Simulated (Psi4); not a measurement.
**CH6Ge (methyl germane): HF/def2-SVPD**

Aim: the energy of CH6Ge (methyl germane). 

The results are computed with Psi4 1.11.

9 further runs of the same task are left out: 9 that didn't finish.

**What was measured.**

NIST CCCBDB quotes, for the gas: dipole moment 0.64 D.

The results are compared with them further down.

## (1) The structure to begin with

CH6Ge: 8 atoms, total charge 0, spin state singlet. SMILES: `[CH3][GeH3]`. The coordinates come from a PBE0-D4/def2-TZVP relaxation.

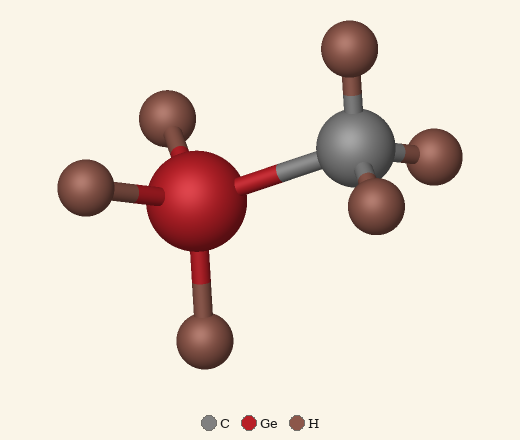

Viewed from a chosen angle; carbon grey, germanium red, hydrogen brown.

## (2) The energy at HF/def2-SVPD

The input, input.in:

```
memory 1600 MB

molecule {
  C     -0.310900     0.190300    -0.971400
  Ge     0.296900    -0.181900     0.846700
  H     -1.380100     0.404200    -0.976500
  H      0.218800     1.052200    -1.378400
  H     -0.124600    -0.669400    -1.616000
  H      0.030700     1.028200     1.760100
  H      1.807100    -0.479600     0.857700
  H     -0.445700    -1.401200     1.422100
  units angstrom
  symmetry c1
}

set puream true
set e_convergence 1e-09
set d_convergence 1e-08
set scf_type pk

e, wfn = energy('hf/def2-SVPD', return_wfn=True)
oeprop(wfn, 'LOWDIN_CHARGES', 'DIPOLE', 'WIBERG_LOWDIN_INDICES')
```

Started as:

```
$ psi4 -n 1 input.in input.out
```

input.out:

```text
[...]
  Running in c1 symmetry.
[...]
  Nuclear repulsion =  119.994906959666309
[...]
  Multiplicity = 1
[...]
  Nalpha       = 22
  Nbeta        = 22
[...]
    Number of basis functions: 106
[...]
   @RHF iter   1: -2115.26298736282024   -3.07523e+00   2.03899e-02 ADIIS/DIIS
[...]
   @RHF iter  11: -2116.43053065051708    1.81899e-12   1.94548e-09 DIIS
[...]
    Orbital Energies [Eh]
    ---------------------
    Doubly Occupied:
       1A   -405.189788     2A    -52.115566     3A    -46.216965
       4A    -46.216965     5A    -46.216730     6A    -11.224598
       7A     -7.171181     8A     -5.149375     9A     -5.149375
      10A     -5.148910    11A     -1.623587    12A     -1.623586
      13A     -1.622907    14A     -1.619465    15A     -1.619464
      16A     -0.936913    17A     -0.703987    18A     -0.565250
      19A     -0.565214    20A     -0.456248    21A     -0.456235
      22A     -0.439643
[...]
  @RHF Final Energy: -2116.43053065051708
   => Energetics <=
    Nuclear Repulsion Energy =            119.9949069596663094
    One-Electron Energy =               -3188.7869681943857358
    Two-Electron Energy =                 952.3615305842023417
    Total Energy =                      -2116.4305306505170847
[...]
 Multipole Moments:
 ------------------------------------------------------------------------------------
     Multipole            Electronic (a.u.)      Nuclear  (a.u.)        Total (a.u.)
 ------------------------------------------------------------------------------------
 L = 1.  Multiply by 2.5417464519 to convert [e a0] to [Debye]
 Dipole X            :          1.8518982           -1.9366215           -0.0847233
 Dipole Y            :         -1.1341161            1.1858883            0.0517722
 Dipole Z            :          5.5398595           -5.7931803           -0.2533208
 Magnitude           :                                                    0.2720842
[...]
```

It took 2.1 s on 1 thread of AMD EPYC 9R45 (Zen 5), shared host; peak memory 0.44 GiB.

## (3) What came out

Level: HF/def2-SVPD.

```
     quantity           value
 total energy  -2116.43053 Eh
dipole moment          0.69 D
  HOMO energy       -11.96 eV
  LUMO energy         2.21 eV
HOMO–LUMO gap        14.17 eV
```

What this shows: The measured dipole moment is 0.64 D (NIST CCCBDB); the computed value is 0.05 D (8 %) too high.
